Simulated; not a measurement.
# Na_Li (+1) in a 54-atom cell of LiF (Fm-3m), part 2 of 2

Aim: the structure, spin and electronic states of Na_Li in LiF (Fm-3m) with charge +1. The model is a cell of 54 host atoms with 1 Li taken out and 1 Na put in.

Plane-wave PAW DFT, PBEsol; relaxation and single points of a defect supercell at fixed charge in a uniform background.

So far: Set-up; Relaxing the atoms, PBEsol.

## (2) Relaxing the atoms, PBEsol (continued)

Level of this step: plane-wave PAW DFT, PBEsol; relaxation of all atoms of a defect supercell at fixed charge in a uniform background; PAW set soft_1.

The steps of the relaxation:

```csv
step,energy less that of the first step (eV),largest force component (eV/Å)
1,0.0000,1.5444
2,-0.3623,0.9780
3,-0.6812,0.0243
4,-0.6812,0.0242
5,-0.6816,0.0212
6,-0.6825,0.0117
```

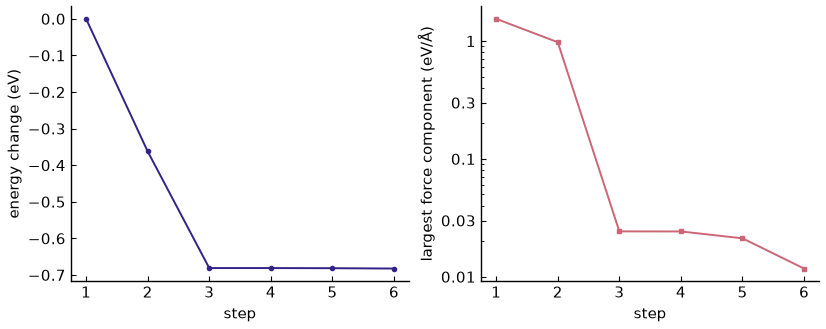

Energy and largest force along the relaxation.

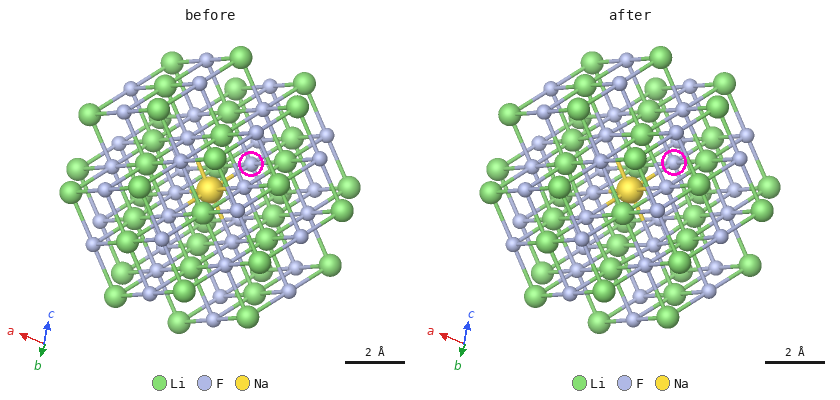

Before and after: the atoms that start within 5 Å of the centre. F28, which moves most, is ringed if it is among them.

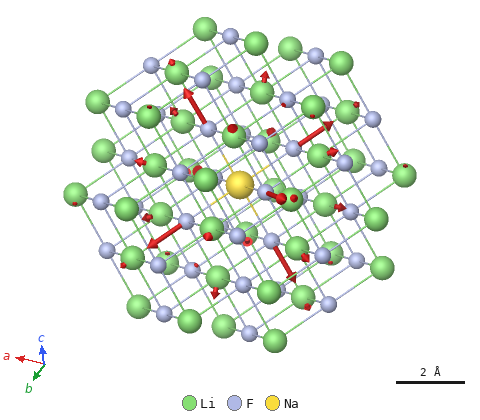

Displacements in the relaxation from the typed sites near the centre, exaggerated; the longest in the cell stands for 0.12 Å.

The atoms that moved most (Å, from the sites as typed, ahead of the random displacement):

```csv
atom,dx,dy,dz,length
F28,0.000,0.000,-0.121,0.121
F50,0.002,0.000,0.120,0.120
F32,0.009,-0.119,0.001,0.120
F44,-0.119,0.008,0.000,0.119
F34,0.119,-0.008,0.001,0.119
F46,-0.007,0.118,0.001,0.118
Li49,-0.027,-0.028,-0.001,0.039
Li53,0.026,0.027,0.001,0.037
```

The largest force component ends at 0.0117 eV/Å, within the tolerance of 0.02 eV/Å. The energy fell by 0.68 eV, counted from the randomly displaced start.

Neighbours of Na51 at the end:

```csv
atom,distance (Å)
F32,2.121
F44,2.122
F34,2.122
F28,2.122
F46,2.123
F50,2.125
Li21,2.864
Li9,2.865
Li33,2.866
Li35,2.867
Li13,2.867
Li47,2.867
Li45,2.868
Li37,2.868
Li39,2.868
Li15,2.869
```

## (3) Single point

The relaxed structure is kept and the sampling changed to a 2×2×2 shifted mesh. This run also reports how far each state near the gap is spread, and the spin density at the nuclei.

The sampling is now a 2×2×2 shifted mesh.

qp1_M1.point/input.yaml

```yaml
crystal:
  checkpoint: "../qp1_M1.relax.run"
  host: checkpoint
total_charge: 1
basis:
  ecutwfc: 420
  xc_grid: 2
hamiltonian:
  xc: pbesol
  pseudopotentials: { kind: paw, paw: { folder: soft_1 }, xc_functional: pbe }
kpoints:
  mp_grid: { grid: [2, 2, 2], shift: [0.5, 0.5, 0.5] }
magnetization:
  spin_polarized: true
  initial_magnetization: 1
  spin_locking: { lock_magnetization: hard }
scf:
  occupations: { method: fermi_dirac, width: 0.01 }
  max_iter: 60
output:
  forces: true
  eigenvalues: true
  charged_corrections:
    epsilon: 2.09
    static_epsilon: 9.46
    defect_position: [0.666667, 0.666667, 0.333333]
  eigenstates: { localisation: true }
  populations: true
  efg: {}
checkpoint:
  read: "../qp1_M1.relax.run"
  write: "../qp1_M1.point.run"
  compress: false
  write_wavefunctions: false
  write_every: 100000
```

Run with:

```console
> dft run input.yaml --threads 4 --pin off --max-ram 7536MiB --backend cpu --events-out ev --progress --plain --runs-dir out
```

Numbers of over 12 decimals in the logs are rounded to 6 here.

Output:

```text
[...]
crystal.checkpoint: the structure is that of <dir>, a `relax` run, at its step 6: its result, under pbesol at a charge of 1 e; 54 atoms read, 0 with a starting moment; crystal.structure_sha256 for this input is
[...]
Crystal: 54 atoms, lattice volume = 434.138 Å³
Basis set: ecut = 420 eV, 8441 PW (Γ), exchange–correlation on 120×120×120 points (8 copies of the dense FFT grid, shifted against one another)
Bands: 192, of which v1, the nominal top of the filled ones, is band 138 counted from 1 (137 counted from 0)
Symmetry: 1 space group operations
[...]
k-points: 4 of 8 (time reversal used)
[...]
Stability of the state it starts from, as read at its close in the collinear treatment: not read negative (Ritz values of 1 − χ₀K, real part plus size of imaginary part, from 0.94 to 1.1, by its mixing steps under no symmetry); [...]
Starting moments: Σ|m| = 1 μB on 54 of 54 sites; this step starts from the density that it was given
[...]
iter 1 solved again at ethr=1.04e-5 eV; its pass at ethr=3.10e-3 eV (dr2=2.85e-2 eV) is discarded
[...]
SCF iter  12: F=-28450.084238 eV  HF=-28450.084238 eV  |F-HF|=2.66e-10  |Δ(HF+E_count)|=   6.80e-9  Δρ=5.56e-7 (↑5.18e-7 ↓5.56e-7)  dr2=2.36e-9  dr2_m=2.29e-10  M=1.000 μB ∫|m|=1.069 μB  ethr=1.53e-11  ⟨swp⟩=2.0  Hψ=2670  notcnv=0
SCF 1 converged in 12 iterations: F = -28450.084238 eV  dr2 = 2.36e-9
[...]
SCF converged after 12 iterations
[...]
Magnetization: 1.0000 μB (138.0000 up, 137.0000 down)
Absolute magnetization: 1.0695 μB (∫|ρ↑−ρ↓|, with the PAW one-centre terms)
[...]
Per-site moments (μB) at R_I (Å): [(-0.000150524, 0.784265), (0.042386, 0.816962), (-0.000201773, 0.824119), [... 51 left out ...]
Free energy (F): -28450.084238 eV
[...]
Internal energy: -28450.078193 eV  (E = F + TS)
E sigma→0 (E₀):  -28450.081216 eV
Entropy (-TS):   -0.006046 eV (-0.112 meV/atom)
Fermi energy:    1.060804 (↑ 5.705650, ↓ 1.060692) eV
[...]
--- Forces (eV/Å), atoms counted from 1 ---
  atom   1  Li     0.00758344     0.01033029     0.00467276
  atom   2  F     -0.00323264    -0.00778707     0.00532367
  [... 6 atoms left out ...]
  atom   9  Li    -0.00844199     0.00536647     0.00014294
  [... 11 atoms left out ...]
  atom  21  Li     0.00425458    -0.00878359    -0.00057187
  [... 6 atoms left out ...]
  atom  28  F      0.00775354     0.00736550     0.00911833
  [... 3 atoms left out ...]
  atom  32  F     -0.02544406    -0.01056112     0.00159259
  [... 1 atom left out ...]
  atom  34  F      0.00750472     0.02057727    -0.01138050
  atom  35  Li    -0.00692345     0.00733868     0.00872225
  [... 8 atoms left out ...]
  atom  44  F     -0.00969132    -0.02064310     0.00582312
  [... 1 atom left out ...]
  atom  46  F      0.01800732     0.00998295    -0.00815727
  [... 3 atoms left out ...]
  atom  50  F     -0.01441806    -0.00912245    -0.01466629
  atom  51  Na     0.00001461     0.00532956     0.00811294
  [... 3 atoms left out ...]
  max |Σ_I F_I| component: 2.94e-6 eV/Å
--- PAW observables at the nuclei: V_zz in 10²¹ V/m², potentials from the cell's mean, atoms counted from 1 ---
  [... 16 lines on atoms farther from the defect left out ...]
  atom   9  Li V_zz =    +0.033669   η = 0.9525   by run symmetry: allowed
            electrostatic potential = -166.798806 V   contact ρ = 92.994681 e/Å³   contact ρ_s (e/Å³): all electrons -0.004320, valence -0.004250
  [... 22 lines on atoms farther from the defect left out ...]
  atom  21  Li V_zz =    +0.033734   η = 0.9790   by run symmetry: allowed
[...]
atom  28  F  V_zz =    -1.601968   η = 0.4500   by run symmetry: allowed
[...]
atom  32  F  V_zz =    -1.591687   η = 0.4014   by run symmetry: allowed
[...]
atom  34  F  V_zz =    -1.589687   η = 0.4074   by run symmetry: allowed
[...]
atom  35  Li V_zz =    +0.035984   η = 0.7227   by run symmetry: allowed
[...]
atom  44  F  V_zz =    -1.590223   η = 0.3925   by run symmetry: allowed
[...]
atom  46  F  V_zz =    -1.580729   η = 0.4020   by run symmetry: allowed
[...]
atom  50  F  V_zz =    -1.596467   η = 0.4595   by run symmetry: allowed
[...]
atom  51  Na V_zz =    -0.030388   η = 0.3514   by run symmetry: allowed
[...]
--- Charged-cell corrections in eV (Makov–Payne, q = +1.000 e, ε = 2.090 of the electrons, 9.460 with the ions) ---
[...]
E_corr1          = +1.314032  (monopole, q²α_M/2εL)
  F Makov-Payne    = n/a  (the rows are of the electrons' constant alone; dft place-levels tells what screens the charge)
[...]
--- Band table (eV; the first three rows and the last of 8) ---
[...]
[... further k-points left out ...]
--- Löwdin populations: 54 sites ---
  site symbol       q [e]    m [muB]
     0     Li      2.2175    -0.0008
     1      F      7.6855     0.0454
  [... 6 atoms left out ...]
     8     Li      2.2160    -0.0010
  [... 11 atoms left out ...]
    20     Li      2.2160    -0.0010
  [... 6 atoms left out ...]
    27      F      7.6901     0.0432
  [... 3 atoms left out ...]
    31      F      7.6889     0.0448
  [... 1 atom left out ...]
    33      F      7.6894     0.0442
    34     Li      2.2159    -0.0009
  [... 8 atoms left out ...]
    43      F      7.6890     0.0447
  [... 1 atom left out ...]
    45      F      7.6894     0.0441
  [... 3 atoms left out ...]
    49      F      7.6902     0.0431
    50     Na      8.2158    -0.0009
  [... 3 atoms left out ...]
  spilling = 0.005454 (of n_electrons = 275.000000)
```

Wall time 71 s (4 threads of Arm Neoverse V1, shared host); peak memory 2 GiB; 4.5 min of CPU time.

In the SCF lines HF is the Harris–Foulkes energy and dr2 the Hartree energy of the density residual, in eV; the loop may stop once dr2 is under the threshold and the program's other checks hold. Hψ counts applications of the Hamiltonian.

Under PBEsol at a 2×2×2 shifted mesh the largest force component on this structure is 0.03 eV/Å.

From eigenstates.tsv, first k-point; energies on the run's zero. The participation number counts the atoms that a state is spread over, of 54; bands count from 0.

```csv
spin,band,energy (eV),occupation,participation,largest share on,share
down,130,0.896,1.00,26.2,F22,0.06
down,131,0.920,1.00,24.7,F20,0.07
down,132,0.921,1.00,25.4,F30,0.07
down,133,0.946,1.00,24.2,F28,0.06
down,134,0.976,1.00,29.0,F24,0.04
down,135,0.979,1.00,27.6,F2,0.06
down,136,1.084,0.09,28.2,F28,0.05
down,137,1.087,0.07,27.9,F2,0.05
down,138,10.407,0.00,50.9,Na51,0.04
down,139,11.456,0.00,49.2,F6,0.04
down,140,11.816,0.00,49.0,F6,0.03
up,132,0.861,1.00,27.6,F10,0.05
up,133,0.862,1.00,24.4,F14,0.06
up,134,0.897,1.00,29.1,F2,0.05
up,135,0.897,1.00,29.3,F24,0.04
up,136,1.003,1.00,28.9,F12,0.04
up,137,1.003,1.00,28.8,F2,0.05
up,138,10.398,0.00,50.8,Na51,0.04
up,139,11.448,0.00,49.2,F6,0.04
up,140,11.807,0.00,49.0,F6,0.03
up,141,11.957,0.00,50.3,F26,0.03
up,142,12.071,0.00,47.4,F54,0.03
```

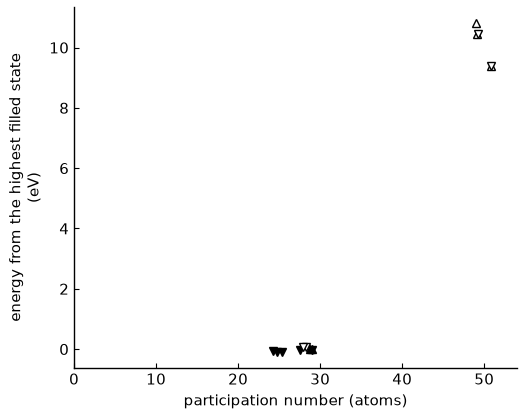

States next to the filling edge at the first k-point: energy against spread. Filled marks are occupied, open marks empty; triangles up and down are the spins.

Löwdin populations of the atoms near the centre, and their excess over far atoms of the same element, which can also hold differences between inequivalent host sites (the log counts sites from 0):

```csv
atom,distance from the centre (Å),electrons,excess
Na51,0.00,8.216,-
F34,2.12,7.689,-0.002
F32,2.12,7.689,-0.003
F46,2.12,7.689,-0.002
F28,2.12,7.690,-0.001
F44,2.12,7.689,-0.003
F50,2.12,7.690,-0.001
Li21,2.86,2.216,-0.001
```

The largest moments in the atoms' spheres: F2 0.04, F4 0.04, F32 0.04, F44 0.04, F34 0.04, F46 0.04 μB.

Contact couplings A = (2/3) μ0 ge μB gN μN ρs / (2S h), for each element's most abundant magnetic isotope:

```csv
atom,isotope,distance from the centre (Å),contact spin density (e/Å³),A (MHz)
F32,19F,2.12,0.00759,4.7
F44,19F,2.12,0.00757,4.7
F2,19F,4.48,0.00747,4.7
F34,19F,2.12,0.00742,4.6
F46,19F,2.12,0.00742,4.6
F4,19F,4.48,0.00725,4.5
F28,19F,2.12,0.00711,4.4
F50,19F,2.12,0.00707,4.4
F24,19F,4.48,0.00652,4.1
F12,19F,4.48,0.00651,4.1
```

From the caveats of place-levels on the PBEsol run of this state at a 2×2×2 shifted mesh, each cut to its opening words:

- charge +1 (1 μB): it parts from the run at its places by a charge that spreads by about 3.4 Å along one vector (1.2 Å or more is wide), by its potential at epsilon 2.09, taken [...]
- charge +1 (1 μB): a band-filling correction moves a carrier to the host's band edge, which changes its energy by -0.164 eV
- charge +1 (1 μB): its alignment with the host at atomic sites is doubtful: the cell is too small to show whether the defect's potential has decayed: take a larger one

## (4) What came out

```yaml
charge: +1
total_moment: 1.00 μB, locked in the input
energy_gained_in_the_first_finished_relaxation_of_this_state_as_set_up: 0.68 eV, from the randomly displaced start
largest_displacement_from_the_ideal_sites: 0.12 Å
neighbours_of_na51: F 2.12, F 2.12, F 2.12, F 2.12, F 2.12, F 2.12 Å
move_of_na51_off_its_site: 0.00 Å
states_at_the_filling_edge: filled in part
largest_moment_in_an_atom_s_sphere: 0.04 μB on F2; 9 others come within a tenth of that
```

What this shows: At charge +1 the cell relaxes by 0.68 eV from its start (a figure that depends in part on that start) in its first finished relaxation; after the last one (PBEsol) atoms stand up to 0.12 Å from the ideal sites. place-levels (PBEsol) holds charge +1 at 1 μB, and puts (+1/0) at 0.00 eV (with band filling) above the valence top, with a gap of 9.06 eV. The energy fell by 0.682 eV from the randomly displaced start; against the sites as typed, F28 ends farthest off, by 0.12 Å. Against a neutral run at the same places, place-levels reads the difference in charge as wide (3.35 Å where it is widest against the cell, wide from 1.20 Å); the carrier so read can be that of either run. Under PBEsol at a 2×2×2 shifted mesh, some levels at the filling edge are filled in part, under a smearing of 0.01 eV. Under PBEsol at a 2×2×2 shifted mesh, the place-levels run that reads this state adds a band-filling term of -0.16 eV, which it does where it finds carriers beyond a band edge of the host. Under PBEsol the spin or a carrier reads as spread out; as far as it is, those hyperfine couplings shrink as the cell grows and aren't those of a centre alone. Keep in mind: the images are only 8.5 Å apart; PBEsol makes the gap too small and tends to spread out bound carriers.

[Logs are printed without paths, hosts, clocks, repeated set-up lines and the standing remarks that a program may print on its own settings, such as how far it seeks lower states.]

[Hosts, paths, dates, database ids (printed as entryN), source tags and the programs' standing remarks are cut or masked in the printed files.]

[A defect's name tells the site on which it was built; relaxed atoms can leave that site.]

[For some hosts the program warned that the k-mesh of the response run may be too coarse for force constants and the static dielectric constant; such warnings are not shown here.]
